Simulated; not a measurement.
# Resistivity of In from phonon scattering

In, tetragonal, space group I4/mmm (No. 139); a = 3.291 Å and c = 5.086 Å. Computed with PBE: phonons by linear response on 6 × 6 × 6 wavevectors and couplings interpolated to a 32 × 32 × 32 mesh, at the computed lattice constants.

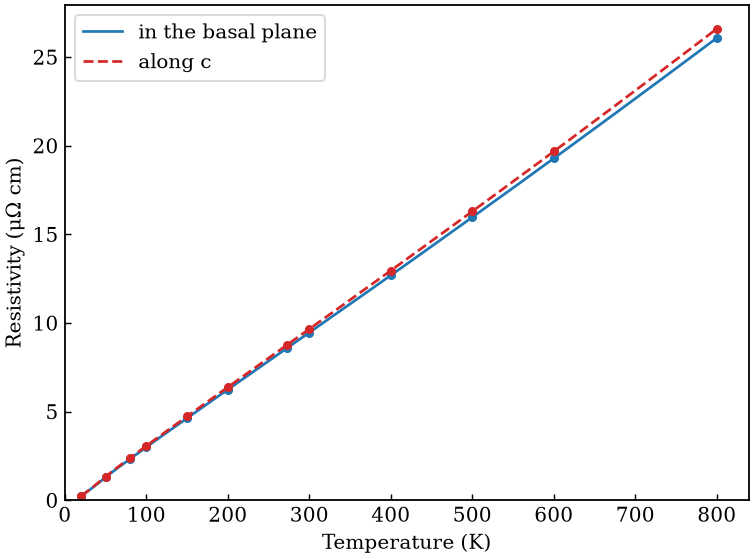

At 300 K scattering by phonons gives 9.46 μΩ cm in the basal plane and 9.66 μΩ cm along c. Above room temperature the resistivity in the basal plane rises as T to the power 1.03, in proportion to T, as the number of phonons does. Between the two finest meshes of electron states the mean over directions at 300 K still changes by 4 %. Impurities, defects and surfaces, which add to the resistivity of a real sample, are left out.

Measured cost: 5.3 min on 1 × NVIDIA GB200 (shared by up to 2 runs) with 16 threads of Arm Neoverse V2, shared host (DFPT phonons and electron-phonon coupling, PBE, In, 1 atom, k-mesh 24×24×24, cutoff 420 eV, q-mesh 6×6×6, dense mesh 32×32×32).
